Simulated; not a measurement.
## Geometry relaxation of Si6N (part 1 of 2)

- system: Si6N (slab, 7 atoms in the cell)
- method: DFT PBE, scalar-relativistic, plane waves, PAW, PAW set soft_1, spin-polarised

The structure derives from a Materials Project entry. The input holds or restrains some coordinates. Forces given for the steps count only the free coordinates. Figures and captions count atoms from 1; the log counts them from 0 in places.

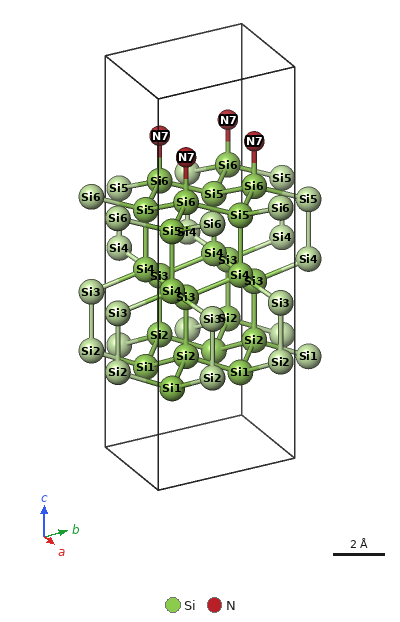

Fig. 1: The structure as given in the input (ball-and-stick view of the 2 × 2 repeat of the cell, with the vacuum cut short, seen slightly off an axis; neighbours outside the cell are drawn fainter; atoms are numbered from 1 in the order of the input). An atom can appear more than once, as a periodic image. Near neighbours in the periodic cell (some may lie outside the picture): Si has 3 Si at 2.36 Å; Si has 4 Si at 2.32 to 2.41 Å; Si has 1 N at 1.82 Å and 3 Si at 2.32 Å; N has 1 Si at 1.82 Å.

## Input file
```yaml
crystal:
  lattice:
    - [3.8510822306, 0.0, 0.0]
    - [-1.9255411153, 3.3351350437, 0.0]
    - [0.0, 0.0, 22.5320434164]
  atoms:
    - { symbol: Si, position: [0.6666666667, 0.3333333333, 0.1775249553] }
    - { symbol: Si, position: [0.3333333333, 0.6666666667, 0.2130781056] }
    - { symbol: Si, position: [0.3333333333, 0.6666666667, 0.3187611699] }
    - { symbol: Si, position: [0.6666666667, 0.3333333333, 0.3526876073] }
    - { symbol: Si, position: [0.6666666667, 0.3333333333, 0.459825322] }
    - { symbol: Si, position: [0.3333333333, 0.6666666667, 0.4896157536] }
    - { symbol: "N", position: [0.3333333333, 0.6666666667, 0.5703896082], spin: 3.0 }
basis:
  ecutwfc: 420
kpoints:
  mp_grid: { grid: [9, 9, 1] }
hamiltonian:
  xc: pbe
  pseudopotentials: { kind: paw, paw: { folder: soft_1 } }
scf:
  occupations: { method: gaussian, width: 0.05 }
output:
  forces: true
  eigenvalues: true
  populations: true
magnetization:
  spin_polarized: true
relax:
  adjacent_minimum: "off"
  f_tol: 0.025
  max_steps: 16
  constraints: [{ sites: [0, 1, 2, 3, 4, 5] }, { sites: [6], fix: xy }]
efield:
  axis: 3
  dipole_correction: true
  ramp_width: 0.04
```

Command:
```bash
dft run input.yaml --threads 1 --pin off --max-ram 3072MiB --backend cpu --events-out ev --progress --plain --runs-dir out
```

## The program's output
```
Engine: dft, x86_64-unknown-linux-gnu
Pseudopotentials: kind: paw
Pseudopotential: Si, paw, valence charge 4, recommended cutoff 420 eV (normal), [file]
Pseudopotential: N, paw, valence charge 5, recommended cutoff 420 eV (normal), [file]
Functional definition: PBE
  parameter kappa = 0.804
  parameter beta = 0.06672455060314922
  exchange = pbe_x(kappa = kappa, mu = beta*pi^2/3)
  correlation = pbe_c(beta = beta)
Crystal: 7 atoms, lattice volume = 289.399 Å³
Basis set: ecut = 420 eV, 5667 PW (Γ), exchange–correlation on 54×54×320 points (8 copies of the dense FFT grid, shifted against one another)
Bands: 23, of which v1, the nominal top of the filled ones, is band 15 counted from 1 (14 counted from 0)
Symmetry: 6 space group operations
k-points: 12 of 81 (time reversal used)
Non-local potential: Si, projectors of the file, l = 0: 2, l = 1: 2, l = 2: 1
Non-local potential: N, projectors of the file, l = 0: 2, l = 1: 2, l = 2: 1
PAW form: soft (Blöchl's): semilocal exchange-correlation on the pseudo side does not see the compensation charge
PAW one-centre angular grid: Si, 110 points (default); XC on 64 Gauss nodes
PAW one-centre angular grid: N, 110 points (default); XC on 64 Gauss nodes
Initial density: superposition of atomic densities (neutral atoms: chi_scale 0, normalization atom)
Starting moments: Σ|m| = 3 μB on 1 of 7 sites
Initial wavefunctions: pseudopotential atomic-orbital guess
Functional: x = pbe(κ = 0.804, μ = 0.2195149727645171), c = pbe(β = 0.06672455060314922)
SCF iter   1: F=—  HF=-4194.166687 eV  |F-HF|=—  |Δ(HF+E_count)|=         —  Δρ=3.99e-2 (↑1.78e-2 ↓3.99e-2)  dr2=1.95e1  dr2_m=1.30e0  M=1.201 μB ∫|m|=1.655 μB  β_m=0.30  ethr=3.10e-3  p=-0.000 e·Å  D=-5.75e-7 V/Å  ΔV_dip=0.00 eV  dr2_dipole=1.23e1  V_vac-E_F(+/−)=6.47/6.47 eV  ⟨swp⟩=11.6  Hψ=4449  notcnv=0
efield: sawtooth ramp at fractional position 0.8540 (placed from the atoms, in the widest stretch of the axis that holds none; the zero of the levels goes with the place), width 0.0400; the density the first Hamiltonian is built on has a dipole p = -0.000 e·Å; the dipole correction subtracts the counter field D = -5.75e-7 V/Å, which shifts the + side's vacuum level by +0.00 eV against the − side's; the planar-averaged density in the ramp window peaks in size at 1.3e-6 e/Å³
preconditioner: auto → none  [insulator: Δε(μ)=0.051 eV  Ē_g=7.990 eV  σ=0.050 eV  W_gap=0.53  n_scr=12 (ndim 8)  ℏωp=11.6 eV  f_vac=0.450  D(μ)=4.70/eV (n_scr^D=12)  ε∞_Penn≈3.1]
SCF iter   2: F=—  HF=-4311.299947 eV  |F-HF|=—  |Δ(HF+E_count)|=    1.17e2  Δρ=1.18e-1 (↑1.18e-1 ↓7.10e-2)  dr2=3.38e3  dr2_m=2.54e0  M=0.672 μB ∫|m|=0.869 μB  β_m=0.30  ethr=3.10e-3  p=-1.879 e·Å  D=-1.18e0 V/Å  ΔV_dip=26.48 eV  dr2_dipole=2.97e3  V_vac-E_F(+/−)=22.48/-3.99 eV  ⟨swp⟩=17.5  Hψ=6799  notcnv=0  defer=95  κ⁻¹=1.0e0(r=1)
preconditioner: auto → LDOS  [metal: Δε(μ)=0.030 eV  Ē_g=7.807 eV  σ=0.050 eV  W_gap=0.30  n_scr=12 (ndim 8)  ℏωp=11.4 eV  f_vac=0.455  D(μ)=3.57/eV (n_scr^D=10)]
spin=Collinear: LDOS preconditioning applied to the charge; magnetization (m = ρ↑ − ρ↓) channel mixes plain (no charge-response kernel on spin).
SCF iter   3: F=—  HF=-4193.943414 eV  |F-HF|=—  |Δ(HF+E_count)|=    1.17e2  Δρ=1.69e-2 (↑1.06e-2 ↓1.69e-2)  dr2=1.56e0  dr2_m=1.86e-1  M=1.846 μB ∫|m|=2.061 μB  β_m=0.30  ethr=3.10e-3  p=-0.125 e·Å  D=-7.81e-2 V/Å  ΔV_dip=1.76 eV  dr2_dipole=1.43e-2  V_vac-E_F(+/−)=7.87/6.12 eV  ⟨swp⟩=9.3  Hψ=3948  notcnv=0  defer=50  κ⁻¹=1.1e-4(r=2)
SCF iter   4: F=—  HF=-4193.828207 eV  |F-HF|=—  |Δ(HF+E_count)|=   1.15e-1  Δρ=1.14e-2 (↑7.08e-3 ↓1.14e-2)  dr2=6.26e-1  dr2_m=1.11e-1  M=1.782 μB ∫|m|=2.103 μB  β_m=0.30  ethr=3.10e-3  p=-0.148 e·Å  D=-9.25e-2 V/Å  ΔV_dip=2.08 eV  dr2_dipole=8.31e-4  V_vac-E_F(+/−)=7.69/5.61 eV  ⟨swp⟩=2.4  Hψ=819  notcnv=0  defer=52  κ⁻¹=1.3e-5(r=3)
SCF iter   5: F=—  HF=-4193.762783 eV  |F-HF|=—  |Δ(HF+E_count)|=   6.54e-2  Δρ=6.02e-3 (↑6.02e-3 ↓4.86e-3)  dr2=4.84e-2  dr2_m=7.11e-2  M=1.693 μB ∫|m|=2.170 μB  β_m=0.30  ethr=2.16e-3  p=-0.181 e·Å  D=-1.13e-1 V/Å  ΔV_dip=2.55 eV  dr2_dipole=2.92e-3  V_vac-E_F(+/−)=7.49/4.95 eV  ⟨swp⟩=5.0  Hψ=1218  notcnv=0  defer=58  κ⁻¹=1.0e-7(r=4)
SCF iter   6: F=—  HF=-4193.809152 eV  |F-HF|=—  |Δ(HF+E_count)|=   4.64e-2  Δρ=4.87e-3 (↑3.51e-3 ↓4.87e-3)  dr2=3.97e-2  dr2_m=4.36e-2  M=1.622 μB ∫|m|=2.247 μB  β_m=1.00  ethr=1.67e-4  p=-0.164 e·Å  D=-1.03e-1 V/Å  ΔV_dip=2.31 eV  dr2_dipole=1.28e-3  V_vac-E_F(+/−)=7.63/5.32 eV  ⟨swp⟩=5.0  Hψ=1333  notcnv=0  defer=56  κ⁻¹=1.9e-8(r=5)
SCF iter   7: F=—  HF=-4193.869757 eV  |F-HF|=—  |Δ(HF+E_count)|=   6.06e-2  Δρ=2.52e-3 (↑1.95e-3 ↓2.52e-3)  dr2=1.28e-2  dr2_m=1.24e-2  M=1.301 μB ∫|m|=2.541 μB  β_m=0.30  ethr=1.37e-4  p=-0.170 e·Å  D=-1.06e-1 V/Å  ΔV_dip=2.40 eV  dr2_dipole=3.66e-7  V_vac-E_F(+/−)=7.54/5.15 eV  ⟨swp⟩=3.5  Hψ=1256  notcnv=0  defer=53  κ⁻¹=1.9e-8(r=6)
SCF iter   8: F=—  HF=-4193.888935 eV  |F-HF|=—  |Δ(HF+E_count)|=   1.92e-2  Δρ=2.26e-3 (↑1.95e-3 ↓2.26e-3)  dr2=7.90e-3  dr2_m=1.12e-2  M=1.211 μB ∫|m|=2.619 μB  β_m=1.20  ethr=4.41e-5  p=-0.172 e·Å  D=-1.07e-1 V/Å  ΔV_dip=2.42 eV  dr2_dipole=8.15e-4  V_vac-E_F(+/−)=7.51/5.09 eV  ⟨swp⟩=2.0  Hψ=622  notcnv=0  defer=53
Mixer restart at iter 8: flushing history
spin-set hold released at iteration 8 (site moments contracting): the magnetisation degrees of freedom join the quasi-Newton model from the next iteration; the mixer history was flushed
SCF iter   9: F=—  HF=-4193.945808 eV  |F-HF|=—  |Δ(HF+E_count)|=   5.69e-2  Δρ=1.35e-3 (↑1.35e-3 ↓1.30e-3)  dr2=2.29e-2  dr2_m=3.50e-3  M=1.004 μB ∫|m|=2.831 μB  β_m=0.52  ethr=2.72e-5  p=-0.175 e·Å  D=-1.10e-1 V/Å  ΔV_dip=2.47 eV  dr2_dipole=1.05e-2  V_vac-E_F(+/−)=7.42/4.95 eV  ⟨swp⟩=4.3  Hψ=1377  notcnv=0  defer=53
density mixer auto → msr1: a metal under ldos (density of states about μ 0.57 of a free-electron gas's, 12 screened modes)
SCF iter  10: F=—  HF=-4193.950089 eV  |F-HF|=—  |Δ(HF+E_count)|=   4.28e-3  Δρ=9.43e-4 (↑9.43e-4 ↓9.06e-4)  dr2=6.74e-3  dr2_m=1.97e-3  M=1.001 μB ∫|m|=2.841 μB  β_m=0.76  ethr=2.72e-5  p=-0.185 e·Å  D=-1.16e-1 V/Å  ΔV_dip=2.61 eV  dr2_dipole=3.78e-3  V_vac-E_F(+/−)=7.41/4.80 eV  ⟨swp⟩=2.3  Hψ=860  notcnv=0  defer=53
SCF iter  11: F=—  HF=-4193.957657 eV  |F-HF|=—  |Δ(HF+E_count)|=   7.57e-3  Δρ=2.13e-4 (↑2.13e-4 ↓1.70e-4)  dr2=8.07e-4  dr2_m=6.56e-5  M=1.000 μB ∫|m|=2.873 μB  β_m=0.71  ethr=2.32e-5  p=-0.198 e·Å  D=-1.24e-1 V/Å  ΔV_dip=2.79 eV  dr2_dipole=7.17e-5  V_vac-E_F(+/−)=7.40/4.61 eV  ⟨swp⟩=3.7  Hψ=1115  notcnv=0  defer=56
SCF iter  12: F=—  HF=-4193.957737 eV  |F-HF|=—  |Δ(HF+E_count)|=   8.00e-5  Δρ=7.76e-5 (↑7.76e-5 ↓6.23e-5)  dr2=5.66e-5  dr2_m=1.02e-5  M=1.000 μB ∫|m|=2.876 μB  β_m=0.77  ethr=2.78e-6  p=-0.199 e·Å  D=-1.25e-1 V/Å  ΔV_dip=2.81 eV  dr2_dipole=2.38e-5  V_vac-E_F(+/−)=7.39/4.58 eV  ⟨swp⟩=2.6  Hψ=933  notcnv=0  defer=50
SCF iter  13: F=—  HF=-4193.957761 eV  |F-HF|=—  |Δ(HF+E_count)|=   2.48e-5  Δρ=4.52e-5 (↑4.52e-5 ↓4.32e-5)  dr2=2.62e-5  dr2_m=4.41e-6  M=1.000 μB ∫|m|=2.876 μB  β_m=0.68  ethr=1.95e-7  p=-0.200 e·Å  D=-1.25e-1 V/Å  ΔV_dip=2.82 eV  dr2_dipole=9.43e-7  V_vac-E_F(+/−)=7.40/4.58 eV  ⟨swp⟩=2.6  Hψ=963  notcnv=0  defer=50
SCF iter  14: F=-4193.957775 eV  HF=-4193.957774 eV  |F-HF|=7.41e-7  |Δ(HF+E_count)|=   1.24e-5  Δρ=1.42e-5 (↑1.40e-5 ↓1.42e-5)  dr2=9.05e-7  dr2_m=4.63e-7  M=1.000 μB ∫|m|=2.877 μB  ethr=5.39e-8  p=-0.200 e·Å  D=-1.25e-1 V/Å  ΔV_dip=2.82 eV  dr2_dipole=6.06e-8  V_vac-E_F(+/−)=7.40/4.58 eV  ⟨swp⟩=21.5  Hψ=5331  notcnv=0
SCF 1 converged in 14 iterations: F = -4193.957775 eV  dr2 = 9.05e-7
  greatest PAW one-centre occupation: 0.853 electrons in one spin orbital (limit 2), on the N atom at site 6 (counted from 0), in its partial waves of l = 0
relax step   1: F+E_penalty+E_count = -4193.95777459 eV  Δ(F+E_penalty+E_count) = +0.000e0 eV  max|allowed force component| = 9.098e-1 eV/Å  Δτ_max = 0.0000 Å  (14 SCF iters, dr2 threshold 1.56e-5 eV, accepted)
Initial density: handed on by an earlier stage of this run
Starting moments: Σ|m| = 3 μB on 1 of 7 sites; this step starts from the density that it was given
Initial wavefunctions: those handed on with the density
iter 1 solved again at ethr=4.18e-5 eV; its pass at ethr=3.10e-3 eV (dr2=1.21e-2 eV) is discarded
SCF iter   1: F=—  HF=-4193.970207 eV  |F-HF|=—  |Δ(HF+E_count)|=         —  Δρ=1.94e-3 (↑8.51e-4 ↓1.94e-3)  dr2=1.19e-2  dr2_m=3.84e-3  M=1.000 μB ∫|m|=2.864 μB  β_m=1.20  ethr=4.18e-5  p=-0.200 e·Å  D=-1.25e-1 V/Å  ΔV_dip=2.82 eV  dr2_dipole=2.99e-3  V_vac-E_F(+/−)=7.40/4.58 eV  ⟨swp⟩=1.0  Hψ=1743  notcnv=0  defer=57
efield: sawtooth ramp at fractional position 0.8540 (handed on by an earlier solve), width 0.0400; the density the first Hamiltonian is built on has a dipole p = -0.200 e·Å; the dipole correction subtracts the counter field D = -1.25e-1 V/Å, which shifts the + side's vacuum level by +2.82 eV against the − side's; the planar-averaged density in the ramp window peaks in size at 2.4e-6 e/Å³
preconditioner: auto → none  [insulator: Δε(μ)=0.093 eV  Ē_g=8.067 eV  σ=0.050 eV  W_gap=0.79  n_scr=12 (ndim 8)  ℏωp=11.8 eV  f_vac=0.462  D(μ)=0.40/eV (n_scr^D=2)  ε∞_Penn≈3.1]
SCF iter   2: F=—  HF=-4193.983850 eV  |F-HF|=—  |Δ(HF+E_count)|=   1.36e-2  Δρ=1.01e-3 (↑1.01e-3 ↓9.93e-4)  dr2=1.04e-1  dr2_m=2.81e-4  M=1.000 μB ∫|m|=2.858 μB  β_m=1.20  ethr=4.11e-5  p=-0.229 e·Å  D=-1.43e-1 V/Å  ΔV_dip=3.23 eV  dr2_dipole=6.95e-2  V_vac-E_F(+/−)=7.73/4.50 eV  ⟨swp⟩=2.6  Hψ=995  notcnv=0  defer=57  κ⁻¹=1.0e0(r=1)
density mixer auto → broyden: gapped, with few screened modes (density of states about μ 0.49 of a free-electron gas's, 12 screened modes)
SCF iter   3: F=—  HF=-4193.975405 eV  |F-HF|=—  |Δ(HF+E_count)|=   8.45e-3  Δρ=5.33e-4 (↑5.33e-4 ↓4.59e-4)  dr2=7.28e-3  dr2_m=4.23e-5  M=1.000 μB ∫|m|=2.865 μB  β_m=1.20  ethr=4.11e-5  p=-0.199 e·Å  D=-1.24e-1 V/Å  ΔV_dip=2.80 eV  dr2_dipole=3.20e-3  V_vac-E_F(+/−)=7.41/4.62 eV  ⟨swp⟩=1.4  Hψ=763  notcnv=0  defer=60  κ⁻¹=1.6e-2(r=2)
SCF iter   4: F=—  HF=-4193.974794 eV  |F-HF|=—  |Δ(HF+E_count)|=   6.10e-4  Δρ=3.82e-4 (↑3.82e-4 ↓3.67e-4)  dr2=8.44e-4  dr2_m=4.50e-6  M=1.000 μB ∫|m|=2.865 μB  β_m=1.20  ethr=2.51e-5  p=-0.204 e·Å  D=-1.28e-1 V/Å  ΔV_dip=2.88 eV  dr2_dipole=5.43e-6  V_vac-E_F(+/−)=7.44/4.56 eV  ⟨swp⟩=1.5  Hψ=571  notcnv=0  defer=58  κ⁻¹=2.0e-3(r=3)
SCF iter   5: F=—  HF=-4193.974738 eV  |F-HF|=—  |Δ(HF+E_count)|=   5.67e-5  Δρ=2.59e-4 (↑2.39e-4 ↓2.59e-4)  dr2=1.88e-4  dr2_m=8.23e-7  M=1.000 μB ∫|m|=2.866 μB  β_m=1.20  ethr=2.91e-6  p=-0.203 e·Å  D=-1.27e-1 V/Å  ΔV_dip=2.86 eV  dr2_dipole=1.33e-9  V_vac-E_F(+/−)=7.44/4.58 eV  ⟨swp⟩=2.0  Hψ=602  notcnv=0  defer=58  κ⁻¹=2.5e-4(r=4)
SCF iter   6: F=-4193.974759 eV  HF=-4193.974758 eV  |F-HF|=6.39e-7  |Δ(HF+E_count)|=   2.02e-5  Δρ=9.00e-5 (↑8.98e-5 ↓9.00e-5)  dr2=2.45e-5  dr2_m=1.35e-7  M=1.000 μB ∫|m|=2.867 μB  ethr=1.78e-7  p=-0.203 e·Å  D=-1.27e-1 V/Å  ΔV_dip=2.86 eV  dr2_dipole=2.39e-6  V_vac-E_F(+/−)=7.43/4.57 eV  ⟨swp⟩=11.5  Hψ=3331  notcnv=0
SCF 2 converged in 6 iterations: F = -4193.974759 eV  dr2 = 2.45e-5
relax step   2: F+E_penalty+E_count = -4193.97475853 eV  Δ(F+E_penalty+E_count) = -1.698e-2 eV  max|allowed force component| = 5.972e-1 eV/Å  Δτ_max = 0.0224 Å  (6 SCF iters, dr2 threshold 5.17e-5 eV, accepted)
SCF iter   1: F=—  HF=-4193.971411 eV  |F-HF|=—  |Δ(HF+E_count)|=         —  Δρ=3.70e-3 (↑1.49e-3 ↓3.70e-3)  dr2=4.63e-2  dr2_m=1.27e-2  M=1.000 μB ∫|m|=2.841 μB  β_m=1.20  ethr=1.38e-3  p=-0.203 e·Å  D=-1.27e-1 V/Å  ΔV_dip=2.86 eV  dr2_dipole=1.15e-2  V_vac-E_F(+/−)=7.43/4.57 eV  ⟨swp⟩=2.0  Hψ=1371  notcnv=0  defer=56
efield: sawtooth ramp at fractional position 0.8540 (handed on by an earlier solve), width 0.0400; the density the first Hamiltonian is built on has a dipole p = -0.203 e·Å; the dipole correction subtracts the counter field D = -1.27e-1 V/Å, which shifts the + side's vacuum level by +2.86 eV against the − side's; the planar-averaged density in the ramp window peaks in size at 1.9e-6 e/Å³
preconditioner: auto → none  [insulator: Δε(μ)=0.083 eV  Ē_g=8.091 eV  σ=0.050 eV  W_gap=0.73  n_scr=12 (ndim 8)  ℏωp=11.8 eV  f_vac=0.464  D(μ)=0.47/eV (n_scr^D=2)  ε∞_Penn≈3.1]
SCF iter   2: F=—  HF=-4194.024347 eV  |F-HF|=—  |Δ(HF+E_count)|=   5.29e-2  Δρ=2.25e-3 (↑2.25e-3 ↓1.97e-3)  dr2=5.00e-1  dr2_m=1.31e-3  M=1.000 μB ∫|m|=2.797 μB  β_m=1.20  ethr=1.60e-4  p=-0.260 e·Å  D=-1.63e-1 V/Å  ΔV_dip=3.67 eV  dr2_dipole=3.35e-1  V_vac-E_F(+/−)=8.09/4.42 eV  ⟨swp⟩=3.2  Hψ=1342  notcnv=0  defer=58  κ⁻¹=1.0e0(r=1)
density mixer auto → broyden: gapped, with few screened modes (density of states about μ 0.52 of a free-electron gas's, 12 screened modes)
SCF iter   3: F=—  HF=-4193.988857 eV  |F-HF|=—  |Δ(HF+E_count)|=   3.55e-2  Δρ=1.07e-3 (↑1.07e-3 ↓9.15e-4)  dr2=3.11e-2  dr2_m=1.42e-4  M=1.000 μB ∫|m|=2.842 μB  β_m=1.20  ethr=1.60e-4  p=-0.200 e·Å  D=-1.25e-1 V/Å  ΔV_dip=2.82 eV  dr2_dipole=1.32e-2  V_vac-E_F(+/−)=7.47/4.66 eV  ⟨swp⟩=3.4  Hψ=886  notcnv=0  defer=58  κ⁻¹=1.4e-2(r=2)
SCF iter   4: F=—  HF=-4193.986297 eV  |F-HF|=—  |Δ(HF+E_count)|=   2.56e-3  Δρ=7.81e-4 (↑7.81e-4 ↓7.42e-4)  dr2=3.40e-3  dr2_m=1.72e-5  M=1.000 μB ∫|m|=2.840 μB  β_m=1.20  ethr=1.07e-4  p=-0.210 e·Å  D=-1.31e-1 V/Å  ΔV_dip=2.96 eV  dr2_dipole=4.73e-6  V_vac-E_F(+/−)=7.51/4.55 eV  ⟨swp⟩=1.2  Hψ=745  notcnv=0  defer=52  κ⁻¹=1.6e-3(r=3)
SCF iter   5: F=—  HF=-4193.986133 eV  |F-HF|=—  |Δ(HF+E_count)|=   1.64e-4  Δρ=5.23e-4 (↑4.85e-4 ↓5.23e-4)  dr2=7.68e-4  dr2_m=4.57e-6  M=1.000 μB ∫|m|=2.844 μB  β_m=1.20  ethr=1.17e-5  p=-0.209 e·Å  D=-1.31e-1 V/Å  ΔV_dip=2.94 eV  dr2_dipole=1.03e-6  V_vac-E_F(+/−)=7.52/4.58 eV  ⟨swp⟩=2.0  Hψ=569  notcnv=0  defer=52  κ⁻¹=2.2e-4(r=4)
SCF iter   6: F=—  HF=-4193.986240 eV  |F-HF|=—  |Δ(HF+E_count)|=   1.07e-4  Δρ=1.87e-4 (↑1.87e-4 ↓1.85e-4)  dr2=1.21e-4  dr2_m=1.18e-6  M=1.000 μB ∫|m|=2.845 μB  β_m=1.20  ethr=2.65e-6  p=-0.209 e·Å  D=-1.31e-1 V/Å  ΔV_dip=2.94 eV  dr2_dipole=2.43e-5  V_vac-E_F(+/−)=7.50/4.56 eV  ⟨swp⟩=2.2  Hψ=755  notcnv=0  defer=52  κ⁻¹=7.2e-5(r=5)
SCF iter   7: F=-4193.986270 eV  HF=-4193.986270 eV  |F-HF|=6.03e-7  |Δ(HF+E_count)|=   3.02e-5  Δρ=5.86e-5 (↑5.86e-5 ↓5.55e-5)  dr2=1.43e-5  dr2_m=1.44e-7  M=1.000 μB ∫|m|=2.845 μB  ethr=7.69e-8  p=-0.208 e·Å  D=-1.30e-1 V/Å  ΔV_dip=2.93 eV  dr2_dipole=2.84e-7  V_vac-E_F(+/−)=7.50/4.57 eV  ⟨swp⟩=13.0  Hψ=3508  notcnv=0
SCF 3 converged in 7 iterations: F = -4193.986270 eV  dr2 = 1.43e-5
relax step   3: F+E_penalty+E_count = -4193.98626958 eV  Δ(F+E_penalty+E_count) = -1.151e-2 eV  max|allowed force component| = 7.277e-2 eV/Å  Δτ_max = 0.0409 Å  (7 SCF iters, dr2 threshold 2.23e-5 eV, accepted)
```

Timing: the PBE relaxation behind this (7 atoms in its input) took 53 s (wall time) on one thread of AMD EPYC 7R13 (Zen 3), with a peak memory of 0.56 GiB. The host was shared, and the program was a development build.
